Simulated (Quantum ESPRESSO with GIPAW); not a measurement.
# NMR shielding of MgO under strain

MgO, hexagonal, space group P6₃/mmc (No. 194). GIPAW with PBEsol, as programmed for Quantum ESPRESSO, gave the shielding tensors, with the atoms kept at their places relative to the cell. The cell was strained in the basal plane alone, with the height of the cell held, from −2.0 to 2.0 %. Lines are parabolas through the points.

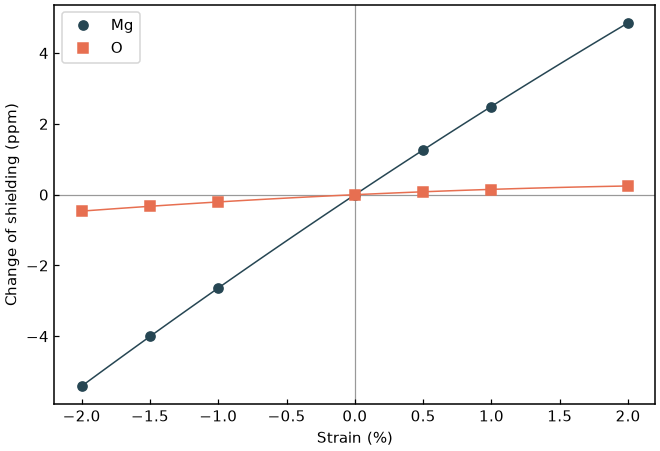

| strain (%) | mean bond at Mg (Å) | Mg (ppm) | O (ppm) |
| --- | --- | --- | --- |
| −2.0 | 2.019 | 504.8 | 183.9 |
| −1.5 | 2.025 | 506.2 | 184.0 |
| −1.0 | 2.031 | 507.6 | 184.1 |
| 0.0 | 2.043 | 510.2 | 184.3 |
| 0.5 | 2.049 | 511.5 | 184.4 |
| 1.0 | 2.055 | 512.7 | 184.5 |
| 2.0 | 2.067 | 515.1 | 184.6 |

Mg moves more, by 2.6 ppm for 1 % of strain near zero. More shielding means a lower shift, so its line moves to the right in the spectrum as the crystal is stretched. Zero strain is the given cell, which needn't be this functional's own rest cell. MgO normally takes another structure (Fm3̄m).

Values given without a source come from calculations.

Wall times in the study that this comes from, which may hold more runs than are used here (PBEsol, MgO, 4 atoms, k-mesh 7×7×6, cutoff 65 Ry), all on 4 MPI ranks of Arm Neoverse V2, shared host:

| program | run | runs | wall time |
| --- | --- | --- | --- |
| Quantum ESPRESSO's pw.x | SCF | 7 | 15 to 30 s each |
| Quantum ESPRESSO's gipaw.x | NMR shieldings | 7 | 3 to 3.2 min each |

Each time is that of one step. Some steps read the files of earlier runs, which need not all be listed here.

[This study's Quantum ESPRESSO runs used a patched development version (8.0dev).]
